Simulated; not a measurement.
**CH₈BFSi₂: single points with varied inputs**

How do the results and run time of CH₈BFSi₂ respond when the settings are drawn wide?

Computed with an electronic-structure code, Gaussian basis. Level: the settings change from run to run.

### 1 The molecule

An earlier PBE0-D4 in a triple-zeta def2 set relaxation fixed the geometry.

SMILES `CB[SiH2][SiH2]F`, 13 atoms, charge 0, spin multiplicity 1.

Atoms are counted from 1 here; the program's logs count them from 0.

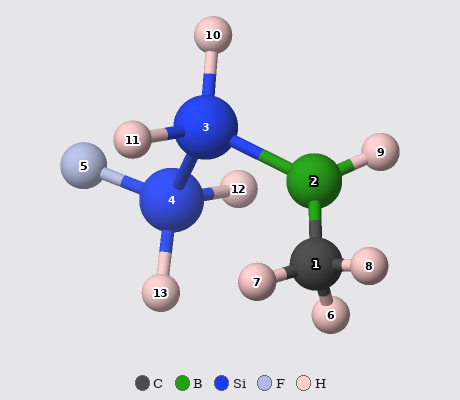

The geometry (carbon dark grey, boron green, silicon blue, fluorine light blue, hydrogen pink); atoms are numbered from 1 in the order of the file.

### 2 revPBE/aug-cc-pVDZ

Options: a grid of angular degree 47.

File in.yaml:

```yaml
crystal:
  periodic: [false, false, false]
  atoms:
    - {symbol: C, position_ang: [-2.093012, -0.466285, -0.461014]}
    - {symbol: B, position_ang: [-0.674653, -1.095209, -0.468080]}
    - {symbol: Si, position_ang: [0.739967, -0.625112, 0.881089]}
    - {symbol: Si, position_ang: [1.742247, 1.332270, 0.056018]}
    - {symbol: F, position_ang: [2.878543, 1.860903, 1.061910]}
    - {symbol: H, position_ang: [-2.046776, 0.331035, -1.223250]}
    - {symbol: H, position_ang: [-2.414117, 0.000347, 0.471079]}
    - {symbol: H, position_ang: [-2.867038, -1.149662, -0.822479]}
    - {symbol: H, position_ang: [-0.368141, -1.804212, -1.386735]}
    - {symbol: H, position_ang: [1.810222, -1.649827, 1.034996]}
    - {symbol: H, position_ang: [0.188172, -0.292438, 2.226334]}
    - {symbol: H, position_ang: [2.387769, 1.103871, -1.264008]}
    - {symbol: H, position_ang: [0.737116, 2.419618, -0.090961]}
basis:
  gaussian: {orbitals: aug-cc-pVDZ, final_grid: {core_spheres: 20, valence_spheres: 16, degree: 47}}
hamiltonian: {xc: {name: revPBE}}
output: {forces: true}
```

On the command line:

```sh
dft run in.yaml --threads 4 --pin off --events-out ev --progress --plain --max-ram 10444MiB
```

Log, shortened:

```text
Functional definition: revPBE
  name "revPBE"
  cite "Zhang & Yang, Phys. Rev. Lett. 80, 890 (1998) doi:10.1103/PhysRevLett.80.890"
  cite "Perdew, Burke & Ernzerhof, Phys. Rev. Lett. 77, 3865 (1996) doi:10.1103/PhysRevLett.77.3865"
[...]
1795 factors; their error is unknown
[...]
mean field -20312.18471865 eV, -746.4590203170 hartree, gradient 2.1e-5 eV, S^2 0.000000; 0 other end points of the search recorded, 0 dependent functions left out
[...]
reference -20312.18486713 eV, -746.4590257737 hartree; 28, 28 occupied and 167, 167 virtual orbitals, 1795 factors
Total energy: -20312.18486713 eV, -746.4590257737 hartree
Atom 0 at    -2.093012    -0.466285    -0.461014 Å, force     0.089642    -0.107331     0.091498 eV/Å
Atom 1 at    -0.674653    -1.095209    -0.468080 Å, force     0.078758     0.004151     0.091100 eV/Å
Atom 2 at     0.739967    -0.625112     0.881089 Å, force    -0.104031    -0.095614    -0.077188 eV/Å
Atom 3 at     1.742247     1.332270     0.056018 Å, force    -1.402662    -0.715233    -1.181278 eV/Å
Atom 4 at     2.878543     1.860903     1.061910 Å, force     1.687694     0.791351     1.485158 eV/Å
Atom 5 at    -2.046776     0.331035    -1.223250 Å, force    -0.006768     0.322763    -0.315603 eV/Å
Atom 6 at    -2.414117     0.000347     0.471079 Å, force    -0.164984     0.220468     0.394931 eV/Å
Atom 7 at    -2.867038    -1.149662    -0.822479 Å, force    -0.349731    -0.275577    -0.174863 eV/Å
Atom 8 at    -0.368141    -1.804212    -1.386735 Å, force     0.104791    -0.234268    -0.294053 eV/Å
Atom 9 at     1.810222    -1.649827     1.034996 Å, force     0.292674    -0.252097     0.041427 eV/Å
Atom 10 at     0.188172    -0.292438     2.226334 Å, force    -0.126650     0.101598     0.350212 eV/Å
Atom 11 at     2.387769     1.103871    -1.264008 Å, force     0.181011    -0.066156    -0.371084 eV/Å
Atom 12 at     0.737116     2.419618    -0.090961 Å, force    -0.279744     0.305945    -0.040258 eV/Å
Dipole moment:    -0.401571    -0.117145    -0.195221 e Å
```

It took 6 s on 4 threads of Arm Neoverse V2, shared host.

Largest force 2.383 eV/Å, dipole 2.22 D.

### 3 RPBE/ANO-RCC-VTZP

This run has unrestricted orbitals, a grid of angular degree 11, D4 dispersion, the search for lower states set to off.

Changes to in.yaml since step 2:

```diff
@@ -17,4 +17,5 @@
 basis:
-  gaussian: {orbitals: aug-cc-pVDZ, final_grid: {core_spheres: 20, valence_spheres: 16, degree: 47}}
-hamiltonian: {xc: {name: revPBE}}
-output: {forces: true}
+  gaussian: {orbitals: ANO-RCC-VTZP, final_grid: {core_spheres: 5, valence_spheres: 4, degree: 11}}
+magnetization: {spin_polarized: true, initial_magnetization: 0}
+hamiltonian: {xc: {name: RPBE}, dispersion: d4}
+scf: {lower_state_search: off}
```

Launched as before.

Log, shortened:

```text
Functional definition: RPBE
  name "RPBE"
  cite "Hammer, Hansen & Nørskov, Phys. Rev. B 59, 7413 (1999) doi:10.1103/PhysRevB.59.7413"
  cite "Perdew, Burke & Ernzerhof, Phys. Rev. Lett. 77, 3865 (1996) doi:10.1103/PhysRevLett.77.3865"
[...]
1854 factors; their error is unknown
[...]
mean field -20354.20811563 eV, -748.0033516718 hartree, gradient 9.9e-6 eV, S^2 0.000000; 0 other end points of the search recorded, 0 dependent functions left out
reference -20354.20823538 eV, -748.0033560722 hartree; 28, 28 occupied and 242, 242 virtual orbitals, 1854 factors
Total energy: -20355.08825043 eV, -748.0356960288 hartree
Relativity: scalar
Checks for a lower state left out: stability, starts, cluster_reference, orbital_swaps, neighbouring_geometries, increment
```

Wall time 4.1 s (4 threads of Arm Neoverse V2, shared host); peak memory 0.62 GiB.

⟨S²⟩ 0.000.

### 4 PBE/aug-cc-pVDZ

Set apart from the defaults: atoms shaken by 0.03 Å, D4 dispersion.

File in.yaml:

```yaml
crystal:
  periodic: [false, false, false]
  atoms:
    - {symbol: C, position_ang: [-2.117904, -0.492145, -0.444977]}
    - {symbol: B, position_ang: [-0.648790, -1.097904, -0.485454]}
    - {symbol: Si, position_ang: [0.742917, -0.603125, 0.827487]}
    - {symbol: Si, position_ang: [1.782112, 1.359047, 0.073862]}
    - {symbol: F, position_ang: [2.876604, 1.841721, 1.058902]}
    - {symbol: H, position_ang: [-2.008607, 0.310735, -1.197721]}
    - {symbol: H, position_ang: [-2.399105, 0.031472, 0.482699]}
    - {symbol: H, position_ang: [-2.880893, -1.150374, -0.856565]}
    - {symbol: H, position_ang: [-0.397047, -1.836682, -1.358868]}
    - {symbol: H, position_ang: [1.830698, -1.660017, 1.052491]}
    - {symbol: H, position_ang: [0.250615, -0.337313, 2.191948]}
    - {symbol: H, position_ang: [2.400915, 1.123350, -1.275064]}
    - {symbol: H, position_ang: [0.732340, 2.396950, -0.108857]}
basis:
  gaussian: {orbitals: aug-cc-pVDZ}
hamiltonian: {xc: {name: PBE}, dispersion: d4}
```

Launched as before.

Log:

```text
Functional definition: PBE
  name "PBE"
  cite "Perdew, Burke & Ernzerhof, Phys. Rev. Lett. 77, 3865 (1996) doi:10.1103/PhysRevLett.77.3865"
  parent pbe
  parameter kappa = 0.804
  parameter beta = 0.06672455060314922
  exchange = pbe_x(kappa = kappa, mu = beta*pi^2/3)
  correlation = pbe_c(beta = beta)
1795 factors; their error is unknown
mean field evaluation 1: about -20291.4843 eV, gradient 6.8e1 eV
mean field evaluation 2: about -20271.2501 eV, gradient 1.1e2 eV
mean field evaluation 4: about -20302.7194 eV, gradient 9.1e0 eV
mean field evaluation 8: about -20302.9100 eV, gradient 2.0e-1 eV
mean field evaluation 16: about -20302.8180 eV, gradient 2.1e-4 eV
mean field -20302.81796821 eV, -746.1147985875 hartree, gradient 5.9e-5 eV, S^2 0.000000; 0 other end points of the search recorded, 0 dependent functions left out
reference -20302.81808884 eV, -746.1148030205 hartree; 28, 28 occupied and 167, 167 virtual orbitals, 1795 factors
Total energy: -20303.08618926 eV, -746.1246555291 hartree
```

It took 2.6 s on 4 threads of Arm Neoverse V2, shared host.

### 5 wB97X/aug-cc-pVDZ

File in.yaml:

```yaml
crystal:
  periodic: [false, false, false]
  atoms:
    - {symbol: C, position_ang: [-2.093012, -0.466285, -0.461014]}
    - {symbol: B, position_ang: [-0.674653, -1.095209, -0.468080]}
    - {symbol: Si, position_ang: [0.739967, -0.625112, 0.881089]}
    - {symbol: Si, position_ang: [1.742247, 1.332270, 0.056018]}
    - {symbol: F, position_ang: [2.878543, 1.860903, 1.061910]}
    - {symbol: H, position_ang: [-2.046776, 0.331035, -1.223250]}
    - {symbol: H, position_ang: [-2.414117, 0.000347, 0.471079]}
    - {symbol: H, position_ang: [-2.867038, -1.149662, -0.822479]}
    - {symbol: H, position_ang: [-0.368141, -1.804212, -1.386735]}
    - {symbol: H, position_ang: [1.810222, -1.649827, 1.034996]}
    - {symbol: H, position_ang: [0.188172, -0.292438, 2.226334]}
    - {symbol: H, position_ang: [2.387769, 1.103871, -1.264008]}
    - {symbol: H, position_ang: [0.737116, 2.419618, -0.090961]}
basis:
  gaussian: {orbitals: aug-cc-pVDZ}
hamiltonian: {xc: {name: wB97X}}
```

The command is unchanged.

Log, shortened:

```text
Functional definition: wB97X
  name "wB97X"
  cite "Chai & Head-Gordon, J. Chem. Phys. 128, 084106 (2008) doi:10.1063/1.2834918"
  cite "Becke, J. Chem. Phys. 107, 8554 (1997) doi:10.1063/1.475007"
[...]
  # The coefficients of nought are those of the uniform gas.
[...]
      + exact_x_lr(omega)
[...]
      + integral(e_c_pw_opposite_spin*poly(b97_u_opposite, 1, cos1, cos2, cos3, cos4))
1801 factors; their error is unknown
820 factors; integrals over basis functions are off by at most 5.2e-6 eV
[...]
mean field -20315.77023900 eV, -746.5907857597 hartree, gradient 2.5e-5 eV, S^2 0.000000; 0 other end points of the search recorded, 0 dependent functions left out
reference -20315.77015983 eV, -746.5907828502 hartree; 28, 28 occupied and 167, 167 virtual orbitals, 1801 factors
Total energy: -20315.77015983 eV, -746.5907828502 hartree
```

It took 8 s on 4 threads of Arm Neoverse V2, shared host; peak memory 0.68 GiB.

### 6 B3LYP/aug-pcseg-2

This run has density fitting with cc-pVTZ-jkfit, D3(BJ) dispersion, the search for lower states set to off.

Changes to in.yaml since step 5:

```diff
@@ -17,3 +17,4 @@
 basis:
-  gaussian: {orbitals: aug-cc-pVDZ}
-hamiltonian: {xc: {name: wB97X}}
+  gaussian: {orbitals: aug-pcseg-2, fitting: {mean_field: cc-pVTZ-jkfit}}
+hamiltonian: {xc: {name: B3LYP}, dispersion: d3bj}
+scf: {lower_state_search: off}
```

Same command.

Log, shortened:

```text
Functional definition: B3LYP
  name "B3LYP"
  cite "Stephens, Devlin, Chabalowski & Frisch, J. Phys. Chem. 98, 11623 (1994) doi:10.1021/j100096a001"
  cite "Becke, Phys. Rev. A 38, 3098 (1988) doi:10.1103/PhysRevA.38.3098"
  cite "Lee, Yang & Parr, Phys. Rev. B 37, 785 (1988) doi:10.1103/PhysRevB.37.785"
  cite "Vosko, Wilk & Nusair, Can. J. Phys. 58, 1200 (1980) doi:10.1139/p80-159"
[...]
719 factors; integrals over basis functions are off by at most 8.2e-1 eV
[...]
mean field -20321.20140142 eV, -746.7903772971 hartree, gradient 2.8e-6 eV, S^2 0.000000; 0 other end points of the search recorded, 0 dependent functions left out
reference -20321.20180027 eV, -746.7903919546 hartree; 28, 28 occupied and 394, 394 virtual orbitals, 719 factors
Total energy: -20321.69962652 eV, -746.8086867318 hartree
Checks for a lower state left out: stability, starts, cluster_reference, orbital_swaps, neighbouring_geometries, increment
```

It took 4.4 s on 4 threads of Arm Neoverse V2, shared host; peak memory 0.92 GiB.

### 7 wB97/def2-TZVP

Changes to in.yaml since step 6:

```diff
@@ -17,4 +17,4 @@
 basis:
-  gaussian: {orbitals: aug-pcseg-2, fitting: {mean_field: cc-pVTZ-jkfit}}
-hamiltonian: {xc: {name: B3LYP}, dispersion: d3bj}
-scf: {lower_state_search: off}
+  gaussian: {orbitals: def2-TZVP}
+hamiltonian: {xc: {name: wB97}}
+output: {forces: true}
```

Launched as before.

Log, shortened:

```text
Functional definition: wB97
  name "wB97"
  cite "Chai & Head-Gordon, J. Chem. Phys. 128, 084106 (2008) doi:10.1063/1.2834918"
  cite "Becke, J. Chem. Phys. 107, 8554 (1997) doi:10.1063/1.475007"
[...]
  # The coefficients of nought are those of the uniform gas.
[...]
      + integral(e_c_pw_opposite_spin*poly(b97_u_opposite, 1, cos1, cos2, cos3, cos4))
1361 factors; their error is unknown
526 factors; integrals over basis functions are off by at most 1.9e-5 eV
[...]
mean field -20318.02157094 eV, -746.6735206824 hartree, gradient 3.7e-5 eV, S^2 0.000000; 0 other end points of the search recorded, 0 dependent functions left out
[...]
reference -20318.02155727 eV, -746.6735201799 hartree; 28, 28 occupied and 187, 187 virtual orbitals, 1361 factors
Total energy: -20318.02155727 eV, -746.6735201799 hartree
[...]
Atom 3 at     1.742247     1.332270     0.056018 Å, force    -0.249741    -0.112621    -0.229236 eV/Å
Atom 4 at     2.878543     1.860903     1.061910 Å, force     0.210704     0.090539     0.195952 eV/Å
Atom 5 at    -2.046776     0.331035    -1.223250 Å, force     0.007413    -0.026134     0.036259 eV/Å
Atom 6 at    -2.414117     0.000347     0.471079 Å, force    -0.002958    -0.001226     0.027192 eV/Å
Atom 7 at    -2.867038    -1.149662    -0.822479 Å, force     0.003932     0.004881     0.020560 eV/Å
Atom 8 at    -0.368141    -1.804212    -1.386735 Å, force    -0.008018    -0.026895    -0.043787 eV/Å
Atom 9 at     1.810222    -1.649827     1.034996 Å, force    -0.066370     0.032637    -0.006460 eV/Å
Atom 10 at     0.188172    -0.292438     2.226334 Å, force     0.006853    -0.032352    -0.063163 eV/Å
Atom 11 at     2.387769     1.103871    -1.264008 Å, force    -0.036961     0.015302     0.059967 eV/Å
Atom 12 at     0.737116     2.419618    -0.090961 Å, force     0.045918    -0.050673    -0.003075 eV/Å
Dipole moment:    -0.422181    -0.155777    -0.208998 e Å
```

It took 7 s on 4 threads of Arm Neoverse V2, shared host.

Largest force 0.357 eV/Å, dipole 2.38 D.

(Part 1 of 2 ends here.)
